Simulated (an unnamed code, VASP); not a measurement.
**CsCl: VASP beside the unnamed code**

One calculation is typed for both programs; each brings its own data sets and cutoff. How far apart do they land?

Calculated with the unnamed code; plane waves, with VASP 6.6.1 beside it; single point at PBEsol.

### 1. The structure

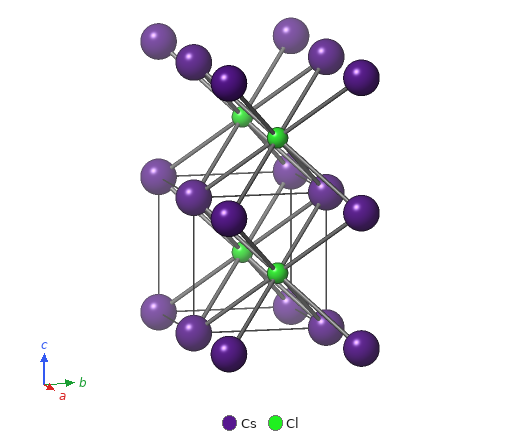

Start, viewed slightly off an axis; caesium purple, chlorine green. 2×1×2 cells are drawn. Some periodic images of atoms are drawn too.

Structure file:

```cif
data_structure
_symmetry_space_group_name_H-M 'Pm-3m'
_symmetry_Int_Tables_number 221
_cell_length_a 4.1230
_cell_length_b 4.1230
_cell_length_c 4.1230
_cell_angle_alpha 90.000
_cell_angle_beta 90.000
_cell_angle_gamma 90.000
_cell_volume 70.09
loop_
_atom_site_label
_atom_site_type_symbol
_atom_site_symmetry_multiplicity
_atom_site_Wyckoff_symbol
_atom_site_fract_x
_atom_site_fract_y
_atom_site_fract_z
_atom_site_occupancy
Cs1 Cs 1 a 0.00000 0.00000 0.00000 1
Cl1 Cl 1 b 0.50000 0.50000 0.50000 1
```

### 2. VASP: single point, PBEsol

With cell and atoms fixed, the geometry can't cause a difference; cores, projectors, grids and the points listed under the comparison can.

Lines of VASP's logs that name or quote its potential files are left out.

INCAR reads:

```
SYSTEM = CsCl
PREC = Accurate
ENCUT = 400
EDIFF = 1E-05
NELM = 100
ISMEAR = 0
SIGMA = 0.05
LREAL = .FALSE.
ALGO = Normal
GGA = PS
NBANDS = 14
LORBIT = 11
LWAVE = .FALSE.
LCHARG = .FALSE.
KPAR = 4
```

POSCAR reads:

```
CsCl
1.0
    4.1230000000      0.0000000000      0.0000000000
    0.0000000000      4.1230000000      0.0000000000
    0.0000000000      0.0000000000      4.1230000000
Cs Cl
1 1
Direct
    0.0000000000      0.0000000000      0.0000000000
    0.5000000000      0.5000000000      0.5000000000
```

KPOINTS reads:

```
Automatic mesh
0
Gamma
6 6 6
0 0 0
```

PAW data sets: Cs_sv and Cl (PBE family, release 64).

Launch:

```
> mpirun -np 4 vasp_std
```

Numbers of over 12 decimals in the logs are rounded to 6 here.

The log of the run:

```text
[banner, memory and clock lines left out]
running    4 mpi-ranks, on    1 nodes
 distrk:  each k-point on    1 cores,    4 groups
 distr:  one band on    1 cores,    1 groups

 POSCAR found type information on POSCAR CsCl
 POSCAR found :  2 types and       2 ions
|                                                                             |
|               ----> ADVICE to this user running VASP <----                  |
|                                                                             |
|     You enforced a specific xc type in the INCAR file but a different       |
|     [... a line on the potential file left out ...]
|     I HOPE YOU KNOW WHAT YOU ARE DOING!                                     |
|                                                                             |

 LDA part: xc-table for (Slater+PW92), standard interpolation
 POSCAR, INCAR and KPOINTS ok, starting setup
 FFT: planning ... GRIDC
 FFT: planning ... GRID_SOFT
 FFT: planning ... GRID
 WAVECAR not read
 entering main loop
       N       E                     dE             d eps       ncg     rms          rms(c)
DAV:   1     0.796200071213E+02    0.79620E+02   -0.58559E+03   560   0.797E+02
DAV:   2    -0.138581221545E+01   -0.81006E+02   -0.74870E+02   824   0.156E+02
DAV:   3    -0.715097084634E+01   -0.57652E+01   -0.57411E+01   722   0.449E+01
DAV:   4    -0.720204355494E+01   -0.51073E-01   -0.51066E-01   668   0.529E+00
DAV:   5    -0.720263324676E+01   -0.58969E-03   -0.58969E-03   716   0.565E-01    0.210E+00
DAV:   6    -0.688416507099E+01    0.31847E+00   -0.36369E-01   668   0.364E+00    0.142E+00
DAV:   7    -0.684314072186E+01    0.41024E-01   -0.11715E-01   686   0.196E+00    0.909E-01
DAV:   8    -0.684168099314E+01    0.14597E-02   -0.14649E-02   644   0.790E-01    0.158E-01
DAV:   9    -0.684157239505E+01    0.10860E-03   -0.20428E-03   698   0.268E-01    0.860E-02
DAV:  10    -0.684166661049E+01   -0.94215E-04   -0.24156E-04   620   0.113E-01    0.122E-02
DAV:  11    -0.684167530783E+01   -0.86973E-05   -0.24198E-05   666   0.324E-02
   1 F= -.68416753E+01 E0= -.68416753E+01  d E =-.112217E-19
```

OUTCAR, selected parts (step 2):

```text
ion  position               nearest neighbor table
   1  0.000  0.000  0.000-
   2  0.500  0.500  0.500-

  LATTYP: Found a simple cubic cell.
 ALAT       =     4.1230000000

 Subroutine GETGRP returns: Found 48 space group operations
 (whereof 48 operations were pure point group operations)

The static configuration has the point symmetry O_h .

 Found     20 irreducible k-points:

   k-points           NKPTS =     20   k-points in BZ     NKDIM =     20   number of bands    NBANDS=     14

   dimension x,y,z NGX =    28 NGY =   28 NGZ =   28
   dimension x,y,z NGXF=    56 NGYF=   56 NGZF=   56

   ENCUT  =  400.0 eV  29.40 Ry    5.42 a.u.   6.72  6.72  6.72*2*pi/ulx,y,z

   NELECT =      16.0000    total number of electrons

 k-points in reciprocal lattice and weights: Automatic mesh
   0.00000000  0.00000000  0.00000000       0.005
   0.16666667  0.00000000  0.00000000       0.028
   0.33333333  0.00000000  0.00000000       0.028
   0.50000000  0.00000000  0.00000000       0.014
   0.16666667  0.16666667  0.00000000       0.056
   0.33333333  0.16666667  0.00000000       0.111
   0.50000000  0.16666667  0.00000000       0.056
   0.33333333  0.33333333  0.00000000       0.056
   0.50000000  0.33333333  0.00000000       0.056
[...]
0.50000000  0.50000000  0.33333333       0.028
   0.50000000  0.50000000  0.50000000       0.005

 average (electrostatic) potential at core
       1 -49.1030       2 -93.1680

 E-fermi :  -0.1045

 k-point     1 :       0.0000    0.0000    0.0000
  band No.  band energies     occupation
    ...
      4      -6.2501      2.00000
      5      -6.2501      2.00000
      6      -0.4131      2.00000
      7      -0.4131      2.00000
      8      -0.4131      2.00000
      9       4.6352      0.00000
     10       4.8517      0.00000
     11       4.8517      0.00000
     12       9.5882      0.00000
     13       9.5882      0.00000
    ...

 k-point     2 :       0.1667    0.0000    0.0000
  band No.  band energies     occupation
    ...
      4      -6.2146      2.00000
      5      -6.2146      2.00000
      6      -0.7766      2.00000
      7      -0.4718      2.00000
      8      -0.4718      2.00000
      9       5.0395      0.00000
     10       5.2611      0.00000
     11       5.5242      0.00000
     12       9.3604      0.00000
     13       9.3604      0.00000
    ...

 k-point     3 :       0.3333    0.0000    0.0000
  band No.  band energies     occupation
    ...
      4      -6.1412      2.00000
      5      -6.1412      2.00000
      6      -1.3701      2.00000
      7      -0.5943      2.00000
      8      -0.5943      2.00000
      9       5.5309      0.00000
     10       6.4268      0.00000
     11       7.2055      0.00000
     12       9.0934      0.00000
     13       9.0934      0.00000
    ...

  Total       -0.2683118     -0.2683118     -0.2683118      0.0000000      0.0000000     -0.0000000
  in kB       -6.1335285     -6.1335285     -6.1335285      0.0000000      0.0000000     -0.0000000
  external PRESSURE =      -6.1335285 kB  Pullay stress =       0.0000000 kB

  energy-cutoff  :      400.00
  volume of cell :       70.09
      direct lattice vectors                 reciprocal lattice vectors
     4.123000000  0.000000000  0.000000000     0.242541838  0.000000000  0.000000000
     0.000000000  4.123000000  0.000000000     0.000000000  0.242541838  0.000000000
     0.000000000  0.000000000  4.123000000     0.000000000  0.000000000  0.242541838

 POSITION                                       TOTAL-FORCE (eV/Angst)
 -----------------------------------------------------------------------------------
      0.00000      0.00000      0.00000         0.000000      0.000000      0.000000
      2.06150      2.06150      2.06150         0.000000      0.000000      0.000000
 -----------------------------------------------------------------------------------
    total drift:                                0.000000      0.000000      0.000000

  FREE ENERGIE OF THE ION-ELECTRON SYSTEM (eV)
  ---------------------------------------------------
  free  energy   TOTEN  =        -6.8416753078 eV

  energy  without entropy=       -6.8416753078  energy(sigma->0) =       -6.84167531

 total charge
# of ion       s       p       d       tot
------------------------------------------
    1        1.852   4.692   0.031   6.575
    2        1.581   3.515   0.000   5.096
--------------------------------------------------
tot          3.433   8.207   0.031  11.671

[... 3 further parts left out ...]
```

The run ends at a pressure of -0.61 GPa.

### 3. The unnamed code: single point, PBEsol

The unnamed code runs on its default PAW (the set named soft_2) files.

The same cell, functional, mesh and smearing now go to the unnamed code, which takes its cutoff from its data sets.

input.yaml reads:

```yaml
crystal:
  lattice:
    - [4.123, 0.0, 0.0]
    - [0.0, 4.123, 0.0]
    - [0.0, 0.0, 4.123]
  atoms:
    - { symbol: Cs, position: [0.0, 0.0, 0.0] }
    - { symbol: Cl, position: [0.5, 0.5, 0.5] }
hamiltonian:
  xc: pbesol
  pseudopotentials: { kind: paw }
kpoints:
  mp_grid: { grid: [6, 6, 6] }
scf:
  occupations: { method: gaussian, width: 0.05 }
  n_extra_bands: 4
output:
  forces: true
  stress: true
  eigenvalues: true
```

Launch:

```
> dft run input.yaml --threads 2 --pin off --max-ram 4608MiB --backend cpu --events-out ev --progress --plain --runs-dir out
```

The log of the run:

```text
scf.n_extra_bands = 4 over 8 filled bands (N_el = 16.0): the run solves 12 bands
Engine: dft, x86_64-unknown-linux-gnu
Pseudopotentials: kind: paw
Pseudopotential: Cs, paw, valence charge 9, recommended cutoff 420 eV (normal), Cs.paw
Pseudopotential: Cl, paw, valence charge 7, recommended cutoff 420 eV (normal), Cl.paw
Functional definition: PBEsol
  exchange = pbesol_x
  correlation = pbesol_c
Crystal: 2 atoms, lattice volume = 70.087 Å³
Basis set: ecut = 420 eV, 1357 PW (Γ), exchange–correlation on 60×60×60 points (8 copies of the dense FFT grid, shifted against one another)
Bands: 12, of which v1, the nominal top of the filled ones, is band 8 counted from 1 (7 counted from 0)
Symmetry: 48 space group operations
Space group: Pm-3m (ITA 221), of the structure as read, at distance tolerance 4.1e-5 Å
k-points: 20 of 216
Non-local potential: Cs, projectors of the file, l = 0: 3, l = 1: 2, l = 2: 2, l = 3: 2
Non-local potential: Cl, projectors of the file, l = 0: 2, l = 1: 2, l = 2: 2
PAW form: soft (Blöchl's): semilocal exchange-correlation on the pseudo side does not see the compensation charge
PAW frozen core: Cs, regenerated for the run's functional, and the local potential with it (the file was generated under x = pbe(κ = 0.804, μ = 0.219515), c = pbe(β = 0.066725))
PAW frozen core: Cl, regenerated for the run's functional, and the local potential with it (the file was generated under x = pbe(κ = 0.804, μ = 0.219515), c = pbe(β = 0.066725))
PAW one-centre angular grid: Cs, 194 points (default); XC on 64 Gauss nodes
PAW one-centre angular grid: Cl, 110 points (default); XC on 64 Gauss nodes
Initial density: superposition of atomic densities (neutral atoms: chi_scale 0, normalization atom), corrected by the library's trained network
Initial wavefunctions: pseudopotential atomic-orbital guess
Functional: x = pbesol(κ = 0.804, μ = 0.123457), c = pbesol(β = 0.046)
SCF iter   1: F=—  HF=-6650.519039 eV  |F-HF|=—  |Δ(HF+E_count)|=         —  Δρ=3.30e-3  dr2=1.26e-2  ethr=1.77e-3  ⟨swp⟩=7.5  Hψ=1641  notcnv=0
preconditioner: auto → none  [insulator: Δε(μ)=4.979 eV  Ē_g=11.985 eV  σ=0.050 eV  W_gap=1.00  n_scr=6 (ndim 8)  ℏωp=16.6 eV  f_vac=0.000  D(μ)=0.00/eV (n_scr^D=0)  ε∞_Penn≈2.9]
SCF iter   2: F=—  HF=-6650.515999 eV  |F-HF|=—  |Δ(HF+E_count)|=   3.04e-3  Δρ=1.10e-3  dr2=6.35e-4  ethr=7.86e-5  ⟨swp⟩=2.0  Hψ=617  notcnv=0
SCF iter   3: F=—  HF=-6650.515972 eV  |F-HF|=—  |Δ(HF+E_count)|=   2.72e-5  Δρ=4.86e-4  dr2=1.22e-4  ethr=3.97e-6  ⟨swp⟩=2.2  Hψ=345  notcnv=0
SCF iter   4: F=—  HF=-6650.516028 eV  |F-HF|=—  |Δ(HF+E_count)|=   5.60e-5  Δρ=1.10e-4  dr2=6.18e-6  ethr=7.63e-7  ⟨swp⟩=2.0  Hψ=380  notcnv=0
SCF iter   5: F=—  HF=-6650.516032 eV  |F-HF|=—  |Δ(HF+E_count)|=   4.09e-6  Δρ=1.24e-5  dr2=7.30e-8  ethr=3.87e-8  ⟨swp⟩=2.5  Hψ=411  notcnv=0
SCF iter   6: F=-6650.516032 eV  HF=-6650.516032 eV  |F-HF|=2.67e-10  |Δ(HF+E_count)|=   1.04e-7  Δρ=1.26e-6  dr2=2.09e-9  ethr=4.56e-10  ⟨swp⟩=3.1  Hψ=974  notcnv=0
SCF 1 converged in 6 iterations: F = -6650.516032 eV  dr2 = 2.09e-9
  greatest PAW one-centre occupation: 0.926 electrons in one spin orbital (limit 2), on the Cs atom at site 0 (counted from 0), in its partial waves of l = 0
SCF converged after 6 iterations
Free energy (F): -6650.516032 eV
Harris-Foulkes:  -6650.516032 eV  (|F-HF|=2.67e-10)
Internal energy: -6650.516032 eV  (E = F + TS)
E sigma→0 (E₀):  -6650.516032 eV
Fermi energy:    5.444287 eV
--- Per-component energies (eV) ---
  E_band       = -55.563549
  E_kinetic    = 303.766461
  E_local      = -426.635756  (includes V_loc(G=0)·N_el)
  E_nonlocal   = 60.048884
  E_hartree    = 137.486488
  E_xc         = -279.550917
  E_vxc        = -248.691599  (∫ρ·V_xc dr)
  E_paw        = -5625.300044  (= ΣΔE_a)
  E_vpaw       = -19.025482  (= ΣTr[D̂ρ^β])
  E_aug_tail   = 0.000093  (compensation charges beyond the density's cutoff)
  E_ewald      = -820.553834
  E_core_change = 0.222592  (= ΣΔE_core)
  E_smearing   = -0.000000  (= −TS)
  E_closure    = 0.000000  (closes the sum)
  Σ components = -6650.516032   (vs F -6650.516032, Δ=0.00e0)
--- Forces (eV/Å), atoms counted from 1 ---
  atom   1  Cs    -0.00000000     0.00000000     0.00000000
  atom   2  Cl     0.00000000    -0.00000000     0.00000000
  max |Σ_I F_I| component: 7.56e-31 eV/Å
--- Stress (GPa, compression-positive) ---
       -0.666490      -0.000000       0.000000
        0.000000      -0.666490       0.000000
       -0.000000       0.000000      -0.666490
  P = ⅓ Tr σ = -0.6665 GPa (-6.665 kbar)
--- Band table (eV; the first three rows and the last of 20) ---
  k-point 0: bands = [... 4 lower, -2.9094, 2.9145, 2.9145, 2.9145, 7.9735, 8.1901, 8.1901, 12.9072]
  k-point 1: bands = [... 4 lower, -2.8738, 2.5530, 2.8571, 2.8571, 8.3753, 8.5979, 8.8534, 12.6599]
  k-point 2: bands = [... 4 lower, -2.8002, 1.9626, 2.7371, 2.7371, 8.8648, 9.7591, 10.5280, 12.4069]
  k-point 19: bands = [... 4 lower, -3.4526, 1.7902, 1.7902, 1.7902, 11.3366, 11.3366, 11.3366, 13.1963]
```

The job ended after 0.71 s (2 threads of AMD EPYC 7B13 (Zen 3), shared host; peak memory 0.35 GiB).

The run ends at a pressure of -0.67 GPa.

### 4. Comparison

Known differences besides the PAW data sets themselves: the cutoff is 420 eV in the unnamed code and 400 eV in VASP; the unnamed code makes its cores anew for this functional, VASP keeps those of its PBE data sets; VASP leaves aspherical gradient terms in its spheres out (LASPH is not set), the unnamed code keeps them. Total energies have different zeros and are not compared.

Compared:

| quantity | unnamed code | VASP | difference |
| --- | --- | --- | --- |
| pressure (GPa) | -0.67 | -0.61 | -0.05 |
| gap on the k mesh (eV) | 5.059 | 5.048 | +0.011 |

### 5. Outcome

* difference in gap on the k mesh (single point, PBEsol): 0.011 eV

In words: The difference in gap on the k mesh is 0.011 eV (single point, PBEsol), within the 0.08 eV picked in this series as the mark of a large difference. How closely two codes agree says nothing of how well the functional describes the real material.

[Lines on the potential files, build, host, timing and source positions are cut from VASP's logs without a mark.]

[Logs are printed without paths, hosts, clocks, repeated set-up lines and the standing remarks that a program may print on its own settings, such as how far it seeks lower states.]

[Hosts, paths, dates, database ids (printed as entryN), source tags and the programs' standing remarks are cut or masked in the printed files.]
